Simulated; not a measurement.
Si: single-point calculation

- system: Si (8 atoms in the cell)
- method: DFT LDA, scalar-relativistic, plane waves, PAW, no spin polarisation

The structure derives from a Materials Project entry. It belongs to a series of runs on one base structure; here: cell sheared at random, sigma 0.01, atoms nudged by 0.01 A. Figures and captions count atoms from 1; the log counts them from 0 in places.

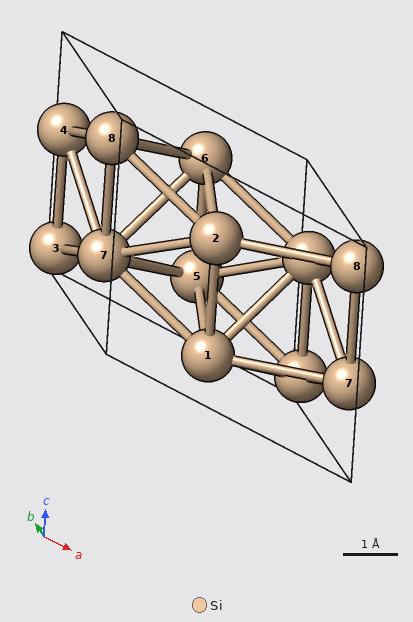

**Figure 1.** The structure (ball-and-stick view of the cell of the calculation, seen slightly off an axis; atoms are numbered from 1 in the order of the input). An atom can appear more than once, as a periodic image. Near neighbours in the periodic cell (some may lie outside the picture): Si has 12 Si at 2.63 to 2.76 Å.

Input file:
```yaml
crystal:
  lattice:
    - [-2.682180424, -0.0463062991, 4.5221089883]
    - [-2.6410940015, 0.008875247, -4.4981263763]
    - [2.6292209707, -4.5867311441, 0.0159034553]
  atoms:
    - { symbol: Si, position: [0.4555261255, 0.2063343626, 0.1660979747] }
    - { symbol: Si, position: [0.4573986867, 0.2055140772, 0.6665286012] }
    - { symbol: Si, position: [0.9555222715, 0.7027320868, 0.1651377025] }
    - { symbol: Si, position: [0.9577609051, 0.7080139665, 0.6681284773] }
    - { symbol: Si, position: [0.5425992292, 0.7925349169, 0.3313424267] }
    - { symbol: Si, position: [0.546527973, 0.7975249274, 0.8348802928] }
    - { symbol: Si, position: [0.0418308907, 0.2934530838, 0.3346210516] }
    - { symbol: Si, position: [0.0428339183, 0.2938925787, 0.8332634732] }
basis:
  ecutwfc: 420
kpoints:
  mp_grid: { grid: [8, 8, 8] }
hamiltonian:
  xc: lda
scf:
  occupations: { method: gaussian, width: 0.15 }
output:
  forces: true
  stress: true
  eigenvalues: true
```

Machine: 2 threads of Arm Neoverse V2, 24 GiB of memory available, shared host.

Command:
```bash
dft run input.yaml --threads 2 --pin off --max-ram 5120MiB --backend cpu --events-out ev --progress --plain --runs-dir out
```

Log:
```
Engine: dft, aarch64-unknown-linux-gnu
Pseudopotentials: kind: paw
Pseudopotential: Si, paw, valence charge 4, recommended cutoff 420 eV (normal), Si.paw
Functional definition: SPW92
  exchange = slater_x
  correlation = pw_c
Crystal: 8 atoms, lattice volume = 110.559 Å³
Basis set: ecut = 420 eV, 2161 PW (Γ)
Bands: 24, of which v1, the nominal top of the filled ones, is band 16 counted from 1 (15 counted from 0)
Symmetry: 1 space group operations
Space group: P1 (ITA 1), of the structure as read, at distance tolerance 4.8e-5 Å
k-points: 260 of 512 (time reversal used)
Non-local potential: Si, projectors of the file, l = 0: 2, l = 1: 2, l = 2: 2
PAW form: soft (Blöchl's): semilocal exchange-correlation on the pseudo side does not see the compensation charge
PAW frozen core: Si, regenerated for the run's functional, and the local potential with it (the file was generated under x = pbe(κ = 0.804, μ = 0.2195149727645171), c = pbe(β = 0.06672455060314922))
PAW one-centre angular grid: Si, 110 points (default); XC on 64 Gauss nodes
Initial density: superposition of atomic densities (neutral atoms: chi_scale 0, normalization atom), corrected by the library's trained network
Initial wavefunctions: pseudopotential atomic-orbital guess
Functional: x = slater, c = lda
SCF iter   1: F=—  HF=-4865.897491 eV  |F-HF|=—  |Δ(HF+E_count)|=         —  Δρ=4.53e-3  dr2=1.60e-2  ethr=1.77e-3  ⟨swp⟩=6.6  Hψ=33399  notcnv=0  defer=1
preconditioner: auto → Kerker (q_TF=auto, 2.219 Å⁻¹)  [metal: Δε(μ)=0.003 eV  Ē_g=8.174 eV  σ=0.150 eV  W_gap=0.01  n_scr=16 (ndim 8)  ℏωp=20.0 eV  f_vac=0.000  D(μ)=2.72/eV (n_scr^D=16)]
SCF iter   2: F=—  HF=-4865.894119 eV  |F-HF|=—  |Δ(HF+E_count)|=   3.37e-3  Δρ=2.60e-3  dr2=5.53e-3  ethr=4.99e-5  ⟨swp⟩=1.2  Hψ=8565  notcnv=0  defer=1
SCF iter   3: F=—  HF=-4865.892303 eV  |F-HF|=—  |Δ(HF+E_count)|=   1.82e-3  Δρ=2.43e-4  dr2=5.98e-5  ethr=1.73e-5  ⟨swp⟩=2.0  Hψ=9926  notcnv=0  defer=1
SCF iter   4: F=—  HF=-4865.892282 eV  |F-HF|=—  |Δ(HF+E_count)|=   2.13e-5  Δρ=5.56e-5  dr2=2.01e-6  ethr=1.87e-7  ⟨swp⟩=2.4  Hψ=10103  notcnv=0  defer=1
iter 5 did not close the SCF: its close was put off for the readings that it lacked (scf_convergence_deferred on its scf_iter line)
SCF iter   5: F=-4865.892281 eV  HF=-4865.892281 eV  |F-HF|=4.18e-9  |Δ(HF+E_count)|=   4.62e-7  Δρ=5.57e-6  dr2=2.13e-8  ethr=6.29e-9  ⟨swp⟩=2.0  Hψ=9940  notcnv=0  defer=1
SCF iter   6: F=-4865.892281 eV  HF=-4865.892281 eV  |F-HF|=3.64e-11  |Δ(HF+E_count)|=   2.45e-9  Δρ=3.12e-7  dr2=9.93e-11  ethr=6.67e-11  ⟨swp⟩=5.8  Hψ=24463  notcnv=0
SCF 1 converged in 6 iterations: F = -4865.892281 eV  dr2 = 9.93e-11
  greatest PAW one-centre occupation: 0.681 electrons in one spin orbital (limit 2), on the Si atom at site 6 (counted from 0), in its partial waves of l = 0
SCF converged after 6 iterations
Free energy (F): -4865.892281 eV
Harris-Foulkes:  -4865.892281 eV  (|F-HF|=3.64e-11)
Internal energy: -4865.861672 eV  (E = F + TS)
E sigma→0 (E₀):  -4865.876977 eV
Entropy (-TS):   -0.030609 eV (-3.826 meV/atom)
Fermi energy:    11.166820 eV
--- Per-component energies (eV) ---
  E_band       = 169.673278
  E_kinetic    = 337.659953
  E_local      = 23.466907  (includes V_loc(G=0)·N_el)
  E_nonlocal   = 211.797709
  E_hartree    = 3.248666
  E_xc         = -449.497860
  E_vxc        = -391.104331  (∫ρ·V_xc dr)
  E_paw        = -3884.353283  (= ΣΔE_a)
  E_vpaw       = -18.644343  (= ΣTr[D̂ρ^β])
  E_aug_tail   = 0.000050  (compensation charges beyond the density's cutoff)
  E_ewald      = -1108.858460
  E_core_change = 0.674646  (= ΣΔE_core)
  E_smearing   = -0.030609  (= −TS)
  E_closure    = 0.000000  (closes the sum)
  Σ components = -4865.892281   (vs F -4865.892281, Δ=0.00e0)
--- Forces (eV/Å), atoms counted from 1 ---
  atom   1  Si     0.03675436    -0.03172051    -0.03061750
  atom   2  Si     0.01435006     0.03485867    -0.04447545
  atom   3  Si     0.00234742    -0.03355222    -0.03324937
  atom   4  Si     0.01971986     0.01859998    -0.01619176
  atom   5  Si     0.00218562    -0.00442453     0.01866658
  atom   6  Si     0.00916540     0.03653077     0.03340914
  atom   7  Si    -0.03546565    -0.03126479     0.03939113
  atom   8  Si    -0.04905715     0.01097264     0.03306729
  max |Σ_I F_I| component: 7.93e-8 eV/Å
--- Stress (GPa, compression-positive) ---
       -0.609521      -0.980162       0.118463
       -0.980162      -0.705377       0.517536
        0.118463       0.517536       1.248986
  P = ⅓ Tr σ = -0.0220 GPa (-0.220 kbar)
--- Band table (eV; the first three rows and the last of 260) ---
  k-point 0: bands = ["-3.6778", "2.7734", "2.8850", "3.3385", "3.8001", "4.3150", "4.3805", "4.5402", "4.6014", "4.9848", "5.0362", "5.0949", "5.1573", "9.1581", "9.6011", "9.6574", "11.1032", "14.9095", "16.1782", "16.2355", "16.6512", "16.6823", "16.7249", "16.9221"]
  k-point 1: bands = ["-3.5709", "1.4769", "2.9877", "3.8385", "3.8995", "4.0000", "4.0292", "4.0993", "4.8256", "5.5443", "5.7463", "5.7949", "5.8599", "7.9146", "8.6477", "11.1135", "12.2134", "14.6708", "14.9505", "15.0001", "15.1769", "15.2764", "16.6809", "16.9617"]
  k-point 2: bands = ["-3.2507", "0.1293", "3.2992", "3.3801", "3.4979", "3.5384", "3.5903", "4.2065", "6.4588", "6.5962", "6.8220", "6.8896", "6.9169", "6.9741", "7.4185", "12.7853", "12.9347", "13.0794", "13.2621", "13.3697", "14.0137", "15.2762", "16.1214", "16.4587"]
  k-point 259: bands = ["-0.2836", "-0.2664", "-0.1683", "-0.1553", "1.3640", "1.3754", "7.4461", "7.4841", "7.9629", "7.9767", "8.3250", "8.3304", "8.5655", "8.5850", "12.3645", "12.4017", "12.6099", "12.6473", "13.4921", "13.5110", "13.7468", "13.7560", "13.7627", "13.7986"]
```

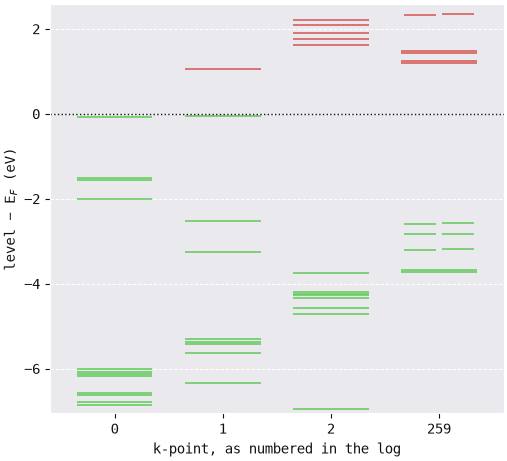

**Figure 2.** Kohn–Sham levels near the Fermi level (dotted) at the few k-points that the log prints; levels within 0.02 eV of each other stand side by side. The system is metallic on the full mesh.

Results in brief:

| quantity | value |
| --- | --- |
| outcome | converged |
| space group (tolerance 0.01 Å) | P1 (1) |
| electrons treated | 32 |
| free energy | −4865.8923 eV |
| Fermi energy | 11.167 eV |
| gap on the k-point mesh | none (metallic) |
| pressure | −0.02 GPa |
| largest force (length of the vector) | 0.062 eV/Å |
| wall time | 26 s (CPU time 51 s) |
| peak memory | 0.74 GiB |
